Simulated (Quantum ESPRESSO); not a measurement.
## BN (P6_3/mmc): modes at Γ and the response to a field

Aim: the zone-centre modes of BN (P6_3/mmc).

Method: DFT PBEsol, scalar-relativistic, plane waves, PseudoDojo norm-conserving pseudopotentials, in Quantum ESPRESSO 7.5.

The database entry behind the starting cell differs from later determinations by our own check (about 0.3 % short, minor phase), so it need not match the best structure at ambient conditions.

### Step 1. The structure

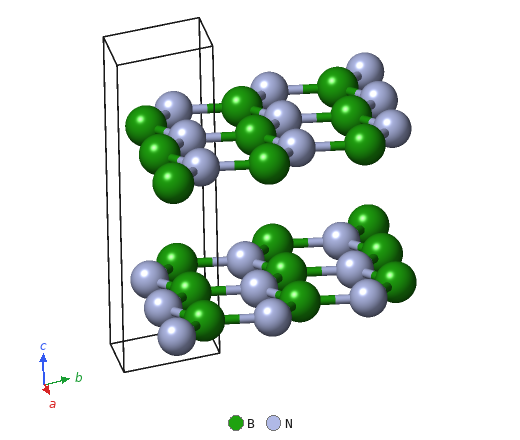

The cell as given, slightly off an axis (boron green, nitrogen light blue). 3×3×1 cells are drawn.

As a file:

```
B N
1.0
     2.49824    0.00000    0.00000
    -1.24912    2.16354    0.00000
     0.00000    0.00000    6.63570
B N
2 2
Cartesian
  0.0000 1.4424 1.6589
  1.2491 0.7212 4.9768
  0.0000 1.4424 4.9768
  1.2491 0.7212 1.6589
```

### Step 2. A probe with smearing

Before anything dear is run, a loose run with smearing shows whether this is a metal and how far the cell is from rest.

Input file probe.in:

```
&control
   calculation = 'scf'
   prefix = 'x'
   outdir = './tmp'
   pseudo_dir = './pseudo'
   tprnfor = .true.
   tstress = .true.
   verbosity = 'high'
/
&system
   ibrav = 4
   celldm(1) = 4.72098939
   celldm(3) = 2.65614993
   nat = 4
   ntyp = 2
   ecutwfc = 92.0
   occupations = 'smearing'
   smearing = 'gaussian'
   degauss = 0.01
/
&electrons
   conv_thr = 1.0d-07
   mixing_beta = 0.7
   electron_maxstep = 100
/
ATOMIC_SPECIES
 B      10.8100  B.upf
 N      14.0070  N.upf
ATOMIC_POSITIONS crystal
 B      0.333333330   0.666666670   0.250000000
 B      0.666666670   0.333333330   0.750000000
 N      0.333333330   0.666666670   0.750000000
 N      0.666666670   0.333333330   0.250000000
K_POINTS automatic
 9 9 4 0 0 0
```

The run is started by

```console
OMP_NUM_THREADS=1 mpirun -n 4 pw.x -nk 4 -in probe.in > probe.out
```

The log of the run:

```text
[banners, grids, parts of the stress and lines that vanish by symmetry left out]
Program PWSCF v.7.5
     bravais-lattice index     =            4
     lattice parameter (alat)  =       4.7210  a.u.
[...]
kinetic-energy cutoff     =      92.0000  Ry
     charge density cutoff     =     368.0000  Ry
     scf convergence threshold =      1.0E-07
[...]
Exchange-correlation= PBESOL
                           (   1   4  10   8   0   0   0)
[...]
24 Sym. Ops., with inversion, found (12 have fractional translation)
[...]
(     0          1          0      )
                  (     0          0          1      )
[...]
(  0.0000000  1.0000000  0.0000000 )
                  (  0.0000000  0.0000000  1.0000000 )
[...]
(     0         -1          0      )       ( -0.0000000 )
[...]
(  0.0000000  0.0000000  1.0000000 )
[...]
number of k points=    36  Gaussian smearing, width (Ry)=  0.0100
[...]
c_bands:  1 eigenvalues not converged
     c_bands:  1 eigenvalues not converged
[...]
End of self-consistent calculation
[...]
the Fermi energy is     6.6038 ev
!    total energy              =     -53.47874920 Ry
[...]
convergence has been achieved in   7 iterations
[...]
atom    1 type  1   force =     0.00000000    0.00000000    0.00000000
     atom    2 type  1   force =     0.00000000    0.00000000   -0.00000000
     atom    3 type  2   force =     0.00000000    0.00000000   -0.00000000
     atom    4 type  2   force =     0.00000000   -0.00000000    0.00000000
[...]
Total force =     0.000000     Total SCF correction =     0.000000
[...]
total   stress  (Ry/bohr**3)                   (kbar)     P=       25.03
[...]
XML data file, charge density, pseudopotentials, collected wavefunctions

   JOB DONE.
```

The job ended after 5.1 s (4 MPI ranks of AMD EPYC 7B13 (Zen 3), shared host; 19 s of CPU time).

Read from the output:

```
volume per atom   : 8.967 Å³
pressure          : 2.503 GPa
gap on the k-mesh : 4.335 eV
```

A gap of 4.3 eV opens on this mesh, so the crystal is taken as an insulator; the start stands at 2.5 GPa.

### Step 3. Relaxing the cell and atoms

The relaxation runs at a cutoff a fifth above that of the response, since stress converges more slowly with the basis than frequencies do. Forces and stress are brought to rest with tight thresholds.

Input file relax.in:

```
&control
   calculation = 'vc-relax'
   prefix = 'x'
   outdir = './tmp'
   pseudo_dir = './pseudo'
   tprnfor = .true.
   tstress = .true.
   forc_conv_thr = 2.0d-05
   etot_conv_thr = 1.0d-07
   nstep = 40
/
&system
   ibrav = 4
   celldm(1) = 4.72098939
   celldm(3) = 2.65614993
   nat = 4
   ntyp = 2
   ecutwfc = 110
   occupations = 'fixed'
   nbnd = 10
/
&electrons
   conv_thr = 1.0d-11
   mixing_beta = 0.7
   electron_maxstep = 100
/
&ions
/
&cell
   press_conv_thr = 0.2
/
ATOMIC_SPECIES
 B      10.8100  B.upf
 N      14.0070  N.upf
ATOMIC_POSITIONS crystal
 B      0.333333330   0.666666670   0.250000000
 B      0.666666670   0.333333330   0.750000000
 N      0.333333330   0.666666670   0.750000000
 N      0.666666670   0.333333330   0.250000000
K_POINTS automatic
 9 9 4 0 0 0
```

The run is started by

```console
OMP_NUM_THREADS=1 mpirun -n 4 pw.x -nk 4 -in relax.in > relax.out
```

The log of the run:

```text
[banners, grids, parts of the stress and lines that vanish by symmetry left out]
[banner, memory and clock lines left out]
Program PWSCF v.7.5

[...]
kinetic-energy cutoff     =     110.0000  Ry
     charge density cutoff     =     440.0000  Ry
     scf convergence threshold =      1.0E-11
[...]
energy convergence thresh.=      1.0E-07
     force convergence thresh. =      2.0E-05
     press convergence thresh. =      2.0E-01
     Exchange-correlation= PBESOL
                           (   1   4  10   8   0   0   0)
[...]
24 Sym. Ops., with inversion, found (12 have fractional translation)
[...]
number of k points=    36
[...]
End of self-consistent calculation
[...]
highest occupied, lowest unoccupied level (ev):     4.6988    9.0333
!    total energy              =     -53.47880506 Ry
[...]
convergence has been achieved in  17 iterations
[...]
atom    1 type  1   force =    -0.00000000   -0.00000000    0.00000000
     atom    2 type  1   force =     0.00000000    0.00000000   -0.00000000
     atom    3 type  2   force =    -0.00000000    0.00000000    0.00000000
     atom    4 type  2   force =     0.00000000   -0.00000000   -0.00000000
     Total force =     0.000000     Total SCF correction =     0.000000
[...]
total   stress  (Ry/bohr**3)                   (kbar)     P=       25.40
[...]
number of bfgs steps    =   0
[...]
CELL_PARAMETERS (alat=  4.72098939)
[...]
ATOMIC_POSITIONS (crystal)
B                0.3333333300        0.6666666700        0.2500000000
B                0.6666666700        0.3333333300        0.7500000000
N                0.3333333300        0.6666666700        0.7500000000
N                0.6666666700        0.3333333300        0.2500000000
[...]
New effective cutoffs (rho, wfc):  437.82  109.61
[...]
End of self-consistent calculation
[...]
highest occupied, lowest unoccupied level (ev):     4.5827    8.8883
!    total energy              =     -53.47887420 Ry
[...]
convergence has been achieved in   9 iterations
[...]
atom    1 type  1   force =     0.00000000    0.00000000   -0.00000000
     atom    2 type  1   force =    -0.00000000   -0.00000000   -0.00000000
     atom    3 type  2   force =    -0.00000000   -0.00000000   -0.00000000
     atom    4 type  2   force =     0.00000000   -0.00000000    0.00000000
     Total force =     0.000000     Total SCF correction =     0.000000
[...]
total   stress  (Ry/bohr**3)                   (kbar)     P=      -15.80
[...]
number of bfgs steps    =   1
[...]
CELL_PARAMETERS (alat=  4.72098939)
[...]
ATOMIC_POSITIONS (crystal)
[...]
New effective cutoffs (rho, wfc):  437.31  109.44
[...]
End of self-consistent calculation
[...]
highest occupied, lowest unoccupied level (ev):     4.6172    8.9373
!    total energy              =     -53.47900825 Ry
[...]
convergence has been achieved in  13 iterations
[...]
atom    1 type  1   force =    -0.00000000    0.00000000    0.00000000
     atom    2 type  1   force =    -0.00000000   -0.00000000   -0.00000000
     atom    3 type  2   force =     0.00000000    0.00000000   -0.00000000
     atom    4 type  2   force =    -0.00000000   -0.00000000    0.00000000
     Total force =     0.000000     Total SCF correction =     0.000000
[...]
total   stress  (Ry/bohr**3)                   (kbar)     P=        1.82
[...]
number of bfgs steps    =   7
[...]
highest occupied, lowest unoccupied level (ev):     4.2658    8.6335
!    total energy              =     -53.47930121 Ry
[...]
convergence has been achieved in  11 iterations
[...]
Total force =     0.000000     Total SCF correction =     0.000000
[...]
total   stress  (Ry/bohr**3)                   (kbar)     P=        2.21
[...]
number of bfgs steps    =   8
[...]
highest occupied, lowest unoccupied level (ev):     4.1302    8.5154
!    total energy              =     -53.47932967 Ry
[...]
convergence has been achieved in  12 iterations
[...]
Total force =     0.000000     Total SCF correction =     0.000000
[...]
total   stress  (Ry/bohr**3)                   (kbar)     P=        0.37
[...]
number of bfgs steps    =   9
[...]
New effective cutoffs (rho, wfc):  435.97  109.30
[...]
highest occupied, lowest unoccupied level (ev):     4.0978    8.4873
!    total energy              =     -53.47933098 Ry
[...]
convergence has been achieved in   8 iterations
[...]
Total force =     0.000000     Total SCF correction =     0.000000
[...]
total   stress  (Ry/bohr**3)                   (kbar)     P=       -0.01
[...]
number of bfgs steps    =  10
[...]
CELL_PARAMETERS (alat=  4.72098939)
[...]
ATOMIC_POSITIONS (crystal)
[...]
New effective cutoffs (rho, wfc):  435.96  109.30
[...]
End of self-consistent calculation
[...]
highest occupied, lowest unoccupied level (ev):     4.0925    8.4828
!    total energy              =     -53.47933101 Ry
[...]
convergence has been achieved in   6 iterations
[...]
atom    1 type  1   force =     0.00000000    0.00000000    0.00000000
     atom    2 type  1   force =    -0.00000000   -0.00000000    0.00000000
     atom    3 type  2   force =    -0.00000000    0.00000000   -0.00000000
     atom    4 type  2   force =     0.00000000    0.00000000    0.00000000
     Total force =     0.000000     Total SCF correction =     0.000000
[...]
total   stress  (Ry/bohr**3)                   (kbar)     P=       -0.04
[...]
bfgs converged in  12 scf cycles and  11 bfgs steps
[...]
End of BFGS Geometry Optimization
     Final enthalpy           =     -53.4793310103 Ry
     File ./tmp/x.bfgs deleted, as requested
[...]
CELL_PARAMETERS (alat=  4.72098939)
[...]
ATOMIC_POSITIONS (crystal)
[...]
N                0.3333333300        0.6666666700        0.7500000000
N                0.6666666700        0.3333333300        0.2500000000
[...]
Final scf calculation at the relaxed structure.
[...]
kinetic-energy cutoff     =     110.0000  Ry
     charge density cutoff     =     440.0000  Ry
     scf convergence threshold =      1.0E-13
[...]
press convergence thresh. =      2.0E-01
     Exchange-correlation= PBESOL
                           (   1   4  10   8   0   0   0)
[...]
24 Sym. Ops., with inversion, found (12 have fractional translation)
[...]
number of k points=    36
[...]
c_bands:  2 eigenvalues not converged
     c_bands:  1 eigenvalues not converged
[...]
End of self-consistent calculation
[...]
highest occupied, lowest unoccupied level (ev):     4.0925    8.4828
!    total energy              =     -53.47934187 Ry
[...]
convergence has been achieved in  18 iterations
[...]
atom    1 type  1   force =     0.00000000    0.00000000    0.00000000
     atom    2 type  1   force =     0.00000000    0.00000000   -0.00000000
     atom    3 type  2   force =     0.00000000    0.00000000   -0.00000000
     atom    4 type  2   force =    -0.00000000   -0.00000000    0.00000000
     Total force =     0.000000     Total SCF correction =     0.000000
[...]
total   stress  (Ry/bohr**3)                   (kbar)     P=        0.00
[...]
XML data file, charge density, pseudopotentials, collected wavefunctions
```

The job ended after 72 s (4 MPI ranks; 4.8 min of CPU time).

Step by step:

| step | energy less that of the first step (eV) | largest force (eV/Å) | pressure (GPa) | volume (Å³) |
| --- | --- | --- | --- | --- |
| 1 | 0.0000 | 0.0000 | 2.54 | 35.87 |
| 2 | -0.0009 | 0.0000 | -1.58 | 36.33 |
| 3 | -0.0028 | 0.0000 | 0.18 | 36.18 |
| 4 | -0.0031 | 0.0000 | 0.36 | 36.23 |
| 5 | -0.0035 | 0.0000 | 0.46 | 36.31 |
| 6 | -0.0041 | 0.0000 | 0.49 | 36.44 |
| 7 | -0.0049 | 0.0000 | 0.47 | 36.65 |
| 8 | -0.0058 | 0.0000 | 0.39 | 36.97 |
| 9 | -0.0068 | 0.0000 | 0.22 | 37.45 |
| 10 | -0.0071 | 0.0000 | 0.04 | 37.96 |
| 11 | -0.0072 | 0.0000 | 0.00 | 38.09 |
| 12 | -0.0072 | 0.0000 | 0.00 | 38.11 |
| 13 | -0.0073 | 0.0000 | 0.00 | 38.11 |

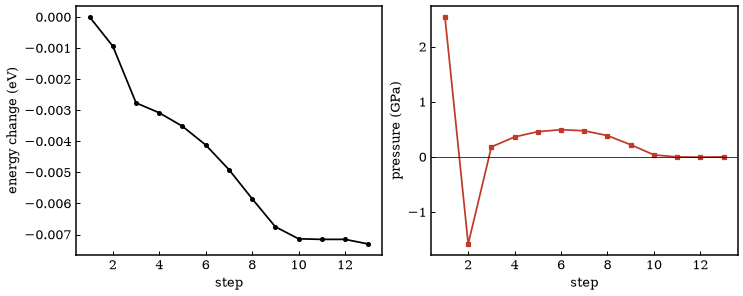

Energy and pressure along the relaxation.

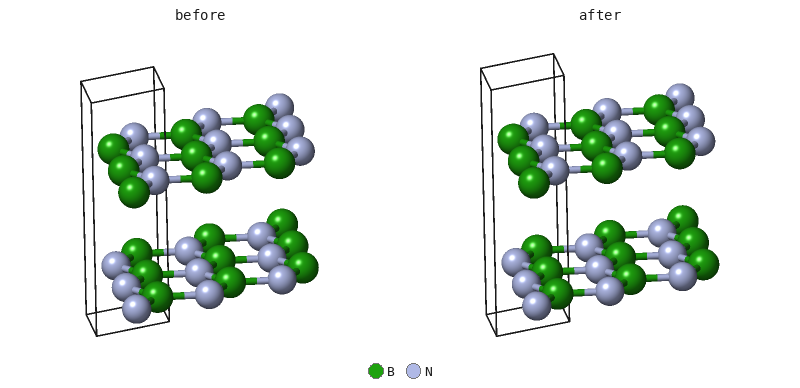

Before and after, at one scale.

| conventional cell, symmetrised | before | after | change |
| --- | --- | --- | --- |
| a (Å) | 2.498 | 2.506 | +0.3 % |
| b (Å) | 2.498 | 2.506 | +0.3 % |
| c (Å) | 6.636 | 7.008 | +5.6 % |
| volume (Å³/atom) | 8.97 | 9.53 | +6.2 % |

Final coordinates:

```xyz
4
Lattice="2.5057 0.0000 0.0000 -1.2528 2.1700 0.0000 0.0000 0.0000 7.0085" Properties=species:S:1:pos:R:3 pbc="T T T"
B     0.0000    1.4467    1.7521
B     1.2529    0.7233    5.2564
N     0.0000    1.4467    5.2564
N     1.2529    0.7233    1.7521
```

The last row of the table of steps is pw.x's closing run on a basis chosen anew for the final cell, so its energy can jump.

Numbers from this step:

- volume per atom: 9.527 Å³
- pressure: 3.33e-4 GPa
- gap on the k-mesh: 4.390 eV

The volume changes by +6.2 % from the cell with which this run began.

### Step 4. Ground state

Perturbation theory inherits every error of the wavefunctions, so the threshold is set near the limit of the arithmetic. With a gap, occupations are fixed, which also allows the response to an electric field.

Input file scf.in:

```
&control
   calculation = 'scf'
   prefix = 'x'
   outdir = './tmp'
   pseudo_dir = './pseudo'
   tprnfor = .true.
   tstress = .true.
/
&system
   ibrav = 4
   celldm(1) = 4.73508646
   celldm(3) = 2.7970213
   nat = 4
   ntyp = 2
   ecutwfc = 92.0
   occupations = 'fixed'
   nbnd = 10
/
&electrons
   conv_thr = 1.0d-12
   mixing_beta = 0.7
   electron_maxstep = 100
/
ATOMIC_SPECIES
 B      10.8100  B.upf
 N      14.0070  N.upf
ATOMIC_POSITIONS crystal
 B      0.333333333   0.666666667   0.250000000
 B      0.666666667   0.333333333   0.750000000
 N      0.333333333   0.666666667   0.750000000
 N      0.666666667   0.333333333   0.250000000
K_POINTS automatic
 12 12 4 0 0 0
```

The run is started by

```console
OMP_NUM_THREADS=1 mpirun -n 4 pw.x -nk 4 -in scf.in > scf.out
```

The log of the run:

```text
[banners, grids, parts of the stress and lines that vanish by symmetry left out]
[banner, memory and clock lines left out]
Program PWSCF v.7.5

[...]
kinetic-energy cutoff     =      92.0000  Ry
     charge density cutoff     =     368.0000  Ry
     scf convergence threshold =      1.0E-12
[...]
Exchange-correlation= PBESOL
                           (   1   4  10   8   0   0   0)
[...]
24 Sym. Ops., with inversion, found (12 have fractional translation)
[...]
number of k points=    57
[...]
End of self-consistent calculation
[...]
highest occupied, lowest unoccupied level (ev):     4.0926    8.3736
!    total energy              =     -53.47928608 Ry
[...]
convergence has been achieved in  22 iterations
[...]
atom    1 type  1   force =     0.00000000   -0.00000000    0.00000000
     atom    2 type  1   force =    -0.00000000    0.00000000    0.00000000
     atom    3 type  2   force =    -0.00000000    0.00000000   -0.00000000
     atom    4 type  2   force =     0.00000000   -0.00000000   -0.00000000
     Total force =     0.000000     Total SCF correction =     0.000000
[...]
total   stress  (Ry/bohr**3)                   (kbar)     P=        0.01
[...]
XML data file, charge density, pseudopotentials, collected wavefunctions
```

Run time: 14 s. Hardware: 4 MPI ranks; 54 s of CPU time.

Numbers from this step:

```yaml
pressure: 6.67e-4 GPa
gap_on_the_k_mesh: 4.281 eV
```

The cell stands at 6.7e-4 GPa, close enough for phonons.

[end of part 1 of 4]

[Host names and launcher messages were left out of these logs when they were recorded.]

[Logs are printed without paths, hosts, clocks, repeated set-up lines and the standing remarks that a program may print on its own settings, such as how far it seeks lower states.]

[Hosts, paths, dates, database ids (printed as entryN), source tags and the programs' standing remarks are cut or masked in the printed files.]
